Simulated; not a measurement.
# H₂: electron bands

H₂ (space group I4/mmm, No. 139), a = 3.554 Å and c = 4.483 Å. The bands below were taken from a PBEsol calculation by the program (a plane-wave cutoff of 420 eV and 10 × 10 × 10 k-points). Dots are the computed points. Zero is the top of the valence band.

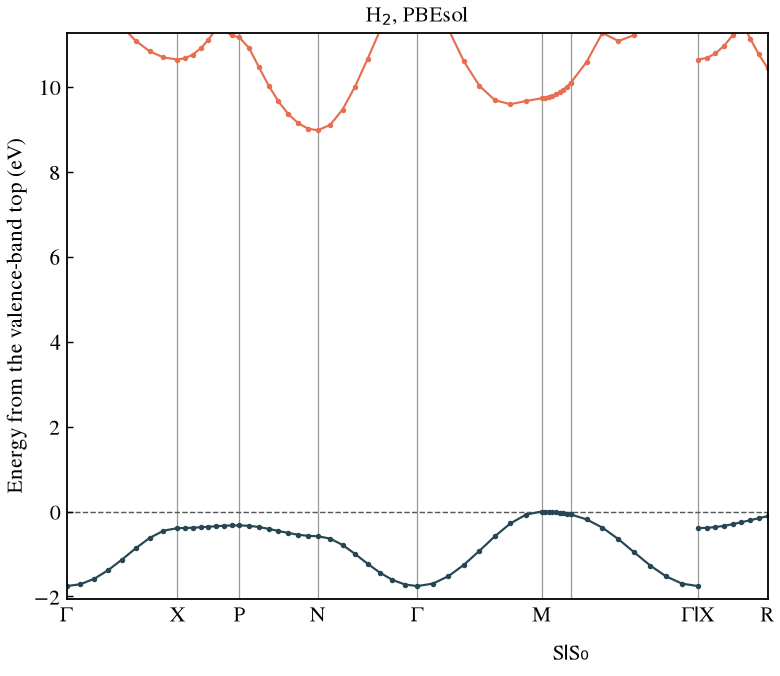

Along this path the valence-band top lies at M and the conduction-band bottom at N. That makes an indirect gap of 8.97 eV. Vertical transitions start at 9.56 eV, at N. The uppermost valence band stands alone and spans 1.8 eV. PBEsol as a rule gives too small a gap, so the measured one is probably larger. Whether H₂ takes this structure at room conditions isn't tested here.

Wall times of the underlying runs (PBEsol, H, 2 atoms, k-mesh 10×10×10, cutoff 420 eV), all on 2 threads of Arm Neoverse N1, shared host:

| run | dense mesh | wall time |
| --- | --- | --- |
| cell relaxation | – | 11 s |
| SCF, dense-mesh levels and bands, from a saved state | 16×16×16 | 2.9 s |
